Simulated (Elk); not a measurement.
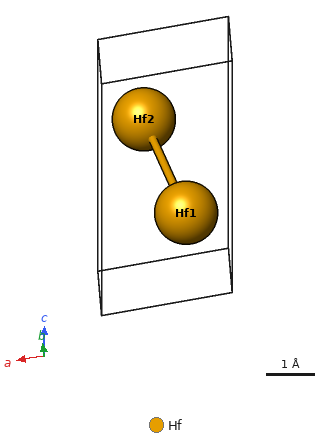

**Figure 1.** The structure (ball-and-stick view of the cell of the calculation, seen at an oblique angle; atoms are numbered from 1 in the order of the input). Near neighbours in the crystal (not all of them lie inside the picture): Hf has 12 Hf at 3.13 to 3.20 Å.

**Single-point calculation, with input and output: Hf**

- system: Hf (P6₃/mmc, 2 atoms in the cell)
- method: DFT, LDA (Perdew-Wang), all-electron APW+lo, Dirac cores, scalar-relativistic bands; ground state, no spin polarisation (Elk 11.2.3 (patched build))

The structure derives from an entry of the Crystallography Open Database. It belongs to a series of runs on one base structure; here: lmaxo = 4.

### Input file (elk.in)
```
tasks
  0

xctype
  3

rgkmax
  7.5

gmaxvr
  14.0

lmaxapw
  9

lmaxo
  4

lmaxi
  2

nrmtscf
  1.5

lradstp
  4

nempty
  5

epspot
  1e-06

epsengy
  0.0001

maxscl
  150

swidth
  0.001

sppath
  './'

avec
  6.04088750261 0.00000000000 0.00000000000
  -3.02044375130 5.23156203867 0.00000000000
  0.00000000000 0.00000000000 9.55785679313

atoms
  1
  'Hf.in'
  2
  0.333333333333 0.666666666667 0.250000000000   0.000 0.000 0.000
  0.666666666667 0.333333333333 0.750000000000   0.000 0.000 0.000

ngridk
  10 10 6
```

Machine: 1 thread of Intel Xeon @ 2.50GHz (Skylake/Cascade Lake), 256 GiB of memory available, shared host.

Run as:
```bash
OMP_NUM_THREADS=1 elk
```

### Standard output
```
┌─────────────────────────────────┐
│ Elk code version 11.2.3 started │
└─────────────────────────────────┘

┌──────────────────┐
│ Current task : 0 │
└──────────────────┘

Info(findsymcrys): atomic basis shift (lattice) :
   0.000000000      0.5000000000       0.000000000
See GEOMETRY.OUT for new atomic positions

┌──────────────────┐
│ Elk code stopped │
└──────────────────┘
```

### INFO.OUT (set-up, first and last loops)
```
┌─────────────────────────┐
│ Elk code version 11.2.3 │
└─────────────────────────┘

All units are atomic (Hartree, Bohr, etc.)

┌─────────────────────────────────────────────────┐
│ Ground-state run starting from atomic densities │
└─────────────────────────────────────────────────┘

Lattice vectors :
   6.040887503       0.000000000       0.000000000
  -3.020443751       5.231562039       0.000000000
   0.000000000       0.000000000       9.557856793

Reciprocal lattice vectors :
   1.040109637      0.6005075789      -0.000000000
   0.000000000       1.201015158       0.000000000
   0.000000000      -0.000000000      0.6573843324

Unit cell volume      :    302.0596028
Brillouin zone volume :   0.8211962511

Muffin-tin inner radius fraction :   0.1000000000E-01

Nuclei treated as point charges

Species : 1 (Hf)
 parameters loaded from : Hf.in
 name : hafnium
 nuclear charge    :   -72.00000000
 electronic charge :    72.00000000
 atomic mass :    325367.3659
 muffin-tin radius :    2.730000000
 number of radial points in muffin-tin :   1049
 inner part over the whole radius :   0.9611220979E-02
 number on inner part of muffin-tin    :    757
 approximate nuclear radius :   0.1000320365E-03
 number of mesh points to nuclear radius :    407
 atomic positions (lattice), magnetic fields (Cartesian) :
  1 :   0.33333333  0.16666667  0.25000000    0.00000000  0.00000000  0.00000000
  2 :  -0.33333333 -0.16666667 -0.25000000    0.00000000  0.00000000  0.00000000

Total number of atoms per unit cell :    2
Total muffin-tin volume :    170.4537445
 ratio of muffin-tin to unit cell volume :   0.5643050010

Spin treatment :
 spin-unpolarised

Number of Bravais lattice symmetries :   24
Number of crystal symmetries         :   24
Crystal has inversion symmetry
Real symmetric eigensolver will be used

k-point grid :     10    10     6
k-point offset :    0.000000000       0.000000000       0.000000000
k-point set is reduced with full crystal symmetry group
Total number of k-points :       56

Muffin-tin radius times maximum |G+k| :    7.500000000
 using average radius
Maximum |G+k| for APW functions       :    2.747252747
Maximum (1/2)|G+k|²                   :    3.773698829
Maximum |G| for potential and density :    14.00000000
Constant for pseudocharge density :   10
 order of it for each species :   15
 order of it for pair densities of each species (exact exchange by exxq0 0: 15) :   11
Radial integration step length :    4

G-vector grid sizes :     27    27    45
Number of G-vectors :    14077

Maximum angular momentum used for
 APW functions            :    9
 outer part of muffin-tin :    4
 inner part of muffin-tin :    2

Total nuclear charge    :   -144.0000000
Total core charge       :    92.00000000
Total valence charge    :    52.00000000
Total excess charge     :    0.000000000
Total electronic charge :    144.0000000

Effective Wigner radius, rₛ :   0.7941097261

Number of empty states         :     10
Total number of valence states :     37
Total number of core states    :     92

Third-order local-orbitals added for an l without core states : T
Total number of local-orbitals :     68

Exchange-correlation functional :      3     0     0
 Perdew-Wang/Ceperley-Alder, Phys. Rev. B 45, 13244 (1992)
 gradient requirement :    0
 local density approximation (LDA)

Smearing type :    3
 Fermi-Dirac
Smearing width :   0.1000000000E-02
Effective electronic temperature (K) :    315.7750248

Mixing type :    3
 Broyden mixing, J. Phys. A: Math. Gen. 17, L317 (1984)

Kohn-Sham potential initialised from atomic data

┌──────────────────────────────┐
│ Self-consistent loop started │
└──────────────────────────────┘

┌─────────────────┐
│ Loop number : 1 │
└─────────────────┘

Energies :
 Fermi                       :     0.20802341872887
 sum of occupied eigenvalues :     -18463.095272376
 electron kinetic            :      33739.088137512
 core electron kinetic       :      32666.168166819
 Coulomb                     :     -63315.881164151
 Coulomb potential           :     -51412.170802963
 nuclear-nuclear             :     -2811.0485955451
 electron-nuclear            :     -69657.158622729
 Hartree                     :      9152.3260541231
 Madelung                    :     -37609.795762670
 xc potential                :     -790.01260692513
 exchange                    :     -586.35837461141
 correlation                 :     -14.824429985866
 electron entropic           :    -0.17505880594030E-03
 total energy                :     -30177.976006295

Charges :
 core                        :    92.00000000
 valence                     :    52.00000000
 interstitial                :    3.574524751
 muffin-tins (core leakage)
  species : 1 (Hf)
   atom 1                    :    70.21273762     ( -0.4653659360E-06)
   atom 2                    :    70.21273762     ( -0.4653659360E-06)
 total in muffin-tins        :    140.4254752
 total calculated charge     :    144.0010900
 total charge                :    144.0000000
 error                       :   0.1089971913E-02

[... loops left out ...]

┌──────────────────┐
│ Loop number : 16 │
└──────────────────┘

Energies :
 Fermi                       :     0.31459790988925
 sum of occupied eigenvalues :     -18455.488964972
 electron kinetic            :      33748.513186539
 core electron kinetic       :      32667.845959448
 Coulomb                     :     -63324.518623482
 Coulomb potential           :     -51405.476088856
 nuclear-nuclear             :     -2811.0485955451
 electron-nuclear            :     -69681.214045310
 Hartree                     :      9167.7440173735
 Madelung                    :     -37621.780579054
 xc potential                :     -798.52606265579
 exchange                    :     -586.78567928290
 correlation                 :     -14.833795030742
 electron entropic           :    -0.19952917729377E-03
 total energy                :     -30177.625110785

Charges :
 core                        :    92.00000000
 valence                     :    52.00000000
 interstitial                :    3.449715552
 muffin-tins (core leakage)
  species : 1 (Hf)
   atom 1                    :    70.27514222     ( -0.4997815495E-06)
   atom 2                    :    70.27514222     ( -0.4997815495E-06)
 total in muffin-tins        :    140.5502844
 total calculated charge     :    144.0011863
 total charge                :    144.0000000
 error                       :   0.1186296016E-02

┌──────────────────────────────┐
│ Self-consistent loop stopped │
└──────────────────────────────┘

Wrote STATE.OUT
```

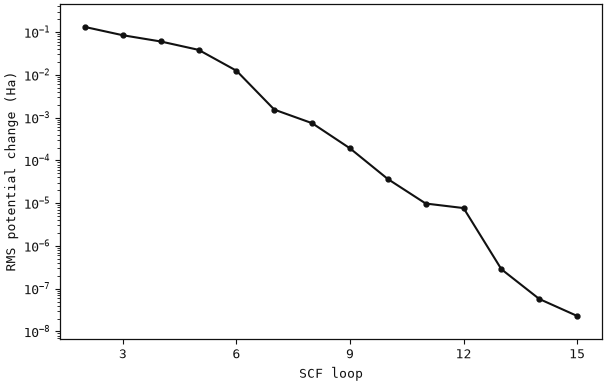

**Figure 2.** Convergence of the self-consistent field: RMS potential change against the SCF loop. The residual falls at every step.

### Results in brief

| quantity | value |
| --- | --- |
| outcome | converged |
| space group (tolerance 0.01 Å) | P6₃/mmc (194) |
| total energy | −30177.625111 hartree |
| Fermi energy | 0.314598 hartree |
| wall time | 22 s |
| peak memory | 0.05 GiB |

### Notes

Settings chosen away from the usual ones: lmaxo = 4. These settings are looser than, or depart from, a standard set-up, so the numbers are not reference values for this system. Spin–orbit coupling is left out, which matters for Hf.
